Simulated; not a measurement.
# CH4F2OSSi: one molecule under many settings, part 2 of 2

Gaussian basis; the settings change from run to run.

## (9) wB97/6-31G*

Set apart from the defaults: relativity set to none.

Input file in.yaml:

```yaml
crystal:
  periodic: [false, false, false]
  atoms:
    - {symbol: C, position_ang: [-0.185097, -1.188406, 1.142119]}
    - {symbol: O, position_ang: [0.269659, 0.045285, 0.611103]}
    - {symbol: Si, position_ang: [-0.235359, 0.741902, -0.747574]}
    - {symbol: F, position_ang: [-0.346863, -0.370053, -1.872939]}
    - {symbol: F, position_ang: [-1.691141, 1.346177, -0.611615]}
    - {symbol: S, position_ang: [1.026929, 2.326451, -1.281911]}
    - {symbol: H, position_ang: [-1.168547, -1.067444, 1.603082]}
    - {symbol: H, position_ang: [-0.242928, -1.957007, 0.366998]}
    - {symbol: H, position_ang: [0.526461, -1.505077, 1.904545]}
    - {symbol: H, position_ang: [2.129987, 1.577074, -1.110908]}
basis:
  gaussian: {orbitals: "6-31G*"}
hamiltonian: {xc: {name: wB97}, pseudopotentials: {relativity: none}}
output: {forces: true}
```

The run is started by

```
dft run in.yaml --threads 4 --pin off --events-out ev --progress --plain --max-ram 10444MiB
```

Log, cut to the lines that bear on the results:

```text
Functional definition: wB97
  name "wB97"
  cite "Chai & Head-Gordon, J. Chem. Phys. 128, 084106 (2008) doi:10.1063/1.2834918"
  cite "Becke, J. Chem. Phys. 107, 8554 (1997) doi:10.1063/1.475007"
[...]
  # The coefficients of nought are those of the uniform gas.
[...]
      + integral(e_c_pw_opposite_spin*poly(b97_u_opposite, 1, cos1, cos2, cos3, cos4))
1150 factors; their error is unknown
378 factors; integrals over basis functions are off by at most 1.3e-5 eV
[...]
mean field -27298.37972469 eV, -1003.1969513758 hartree, gradient 1.5e-5 eV, S^2 0.000000; 0 other end points of the search recorded, 0 dependent functions left out
[...]
reference -27298.37971539 eV, -1003.1969510343 hartree; 33, 33 occupied and 73, 73 virtual orbitals, 1150 factors
Total energy: -27298.37971539 eV, -1003.1969510343 hartree
Atom 0 at    -0.185097    -1.188406     1.142119 Å, force    -0.041537    -0.111159     0.024531 eV/Å
Atom 1 at     0.269659     0.045285     0.611103 Å, force     0.399435     0.029222     0.436438 eV/Å
Atom 2 at    -0.235359     0.741902    -0.747574 Å, force     0.166193     0.452578    -0.099081 eV/Å
Atom 3 at    -0.346863    -0.370053    -1.872939 Å, force     0.027248    -0.487052    -0.486835 eV/Å
Atom 4 at    -1.691141     1.346177    -0.611615 Å, force    -0.651529     0.286292     0.079222 eV/Å
Atom 5 at     1.026929     2.326451    -1.281911 Å, force     0.173394    -0.256657     0.071742 eV/Å
Atom 6 at    -1.168547    -1.067444     1.603082 Å, force    -0.130916     0.039006     0.048200 eV/Å
Atom 7 at    -0.242928    -1.957007     0.366998 Å, force    -0.002199    -0.083449    -0.136622 eV/Å
Atom 8 at     0.526461    -1.505077     1.904545 Å, force     0.090601    -0.042992     0.100566 eV/Å
Atom 9 at     2.129987     1.577074    -1.110908 Å, force    -0.030690     0.174210    -0.038160 eV/Å
Dipole moment:     0.184960    -0.449703     0.286243 e Å
```

Run time: 5.5 s. Hardware: 4 threads of Arm Neoverse N1, shared host.

Largest force 0.716 eV/Å, dipole 2.71 D.

## (10) LC-wPBE/6-31G*

in.yaml: that of step 9 with these lines changed.

```diff
@@ -15,3 +15,3 @@
   gaussian: {orbitals: "6-31G*"}
-hamiltonian: {xc: {name: wB97}, pseudopotentials: {relativity: none}}
+hamiltonian: {xc: {name: LC-wPBE}}
 output: {forces: true}
```

Same command.

Log, cut to the lines that bear on the results:

```text
Functional definition: LC-wPBE
  name "LC-wPBE"
  cite "Vydrov & Scuseria, J. Chem. Phys. 125, 234109 (2006) doi:10.1063/1.2409292"
  cite "Heyd & Scuseria, J. Chem. Phys. 120, 7274 (2004) doi:10.1063/1.1668634"
  cite "Ernzerhof & Perdew, J. Chem. Phys. 109, 3313 (1998) doi:10.1063/1.476928"
  cite "Perdew, Burke & Ernzerhof, Phys. Rev. Lett. 77, 3865 (1996) doi:10.1103/PhysRevLett.77.3865"
  parent pbe
[...]
1150 factors; their error is unknown
378 factors; integrals over basis functions are off by at most 1.3e-5 eV
[...]
mean field -27289.65465084 eV, -1002.8763108262 hartree, gradient 1.6e-5 eV, S^2 0.000000; 0 other end points of the search recorded, 0 dependent functions left out
[...]
reference -27289.65465085 eV, -1002.8763108265 hartree; 33, 33 occupied and 73, 73 virtual orbitals, 1150 factors
Total energy: -27289.65465085 eV, -1002.8763108265 hartree
Atom 0 at    -0.185097    -1.188406     1.142119 Å, force     0.000840    -0.020927    -0.013237 eV/Å
Atom 1 at     0.269659     0.045285     0.611103 Å, force     0.232612    -0.106051     0.341952 eV/Å
Atom 2 at    -0.235359     0.741902    -0.747574 Å, force     0.098406     0.366764    -0.067163 eV/Å
Atom 3 at    -0.346863    -0.370053    -1.872939 Å, force     0.035685    -0.337256    -0.353831 eV/Å
Atom 4 at    -1.691141     1.346177    -0.611615 Å, force    -0.468522     0.207580     0.057832 eV/Å
Atom 5 at     1.026929     2.326451    -1.281911 Å, force     0.129725    -0.309721     0.089670 eV/Å
Atom 6 at    -1.168547    -1.067444     1.603082 Å, force    -0.023281     0.031468     0.001103 eV/Å
Atom 7 at    -0.242928    -1.957007     0.366998 Å, force     0.007602     0.003016    -0.042493 eV/Å
Atom 8 at     0.526461    -1.505077     1.904545 Å, force     0.021199    -0.008359     0.025050 eV/Å
Atom 9 at     2.129987     1.577074    -1.110908 Å, force    -0.034267     0.173487    -0.038884 eV/Å
Dipole moment:     0.181423    -0.462466     0.290196 e Å
```

It took 2.5 s on 4 threads of Arm Neoverse N1, shared host.

Largest force 0.516 eV/Å, dipole 2.76 D.

## (11) The runs in one table

```
                level  charge  multiplicity  geometry  functions  energy (eV)   time
     HSE06/def2-TZVPD       0             1    shaken        282   -27289.308   13 s
  revPBE0/aug-cc-pVTZ       0             1   relaxed        376   -27298.721   21 s
    SPW92/aug-pcseg-2       0             1   relaxed        376   -27178.745   58 s
CAM-B3LYP/aug-pcseg-2       0             1    scaled        376   -27304.179   26 s
        BHLYP/cc-pVDZ       0             1   relaxed        112   -27297.752  3.1 s
        SVWN5/cc-pVDZ      -1             2    shaken        112   -27170.179  2.7 s
      revPBE/def2-SVP       0             1    scaled        112   -27279.689  1.9 s
          wB97/6-31G*       0             1   relaxed        106   -27298.380  5.5 s
       LC-wPBE/6-31G*       0             1   relaxed        106   -27289.655  2.5 s
```

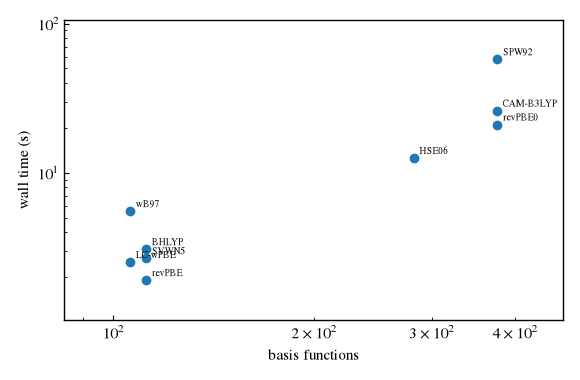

Wall time against the number of basis functions (shared host).

## (12) Outcome

The summary covers parts 1 to 2.

| quantity | value |
| --- | --- |
| runs | 9 |
| quickest | revPBE/def2-SVP, 1.9 s |
| slowest | SPW92/aug-pcseg-2, 58 s |
| spread of total energies, same state and geometry | 120.0 eV |
| dipole, same state and geometry | 2.22 to 2.76 D |

**Reading.** Run time spans a factor of 30, from revPBE/def2-SVP to SPW92/aug-pcseg-2. The jobs differ in tasks and options as well as level. The totals spread over 120 eV; they can't be compared across methods or bases. At the PBE0-D4/def2-TZVP geometry and in the same state, runs without warnings or point charges leave forces up to 1.48 eV/Å (BHLYP/cc-pVDZ), against 4.6 eV/Å where the atoms were moved. At that geometry and state the dipole changes by 25 % between the lowest and highest value.
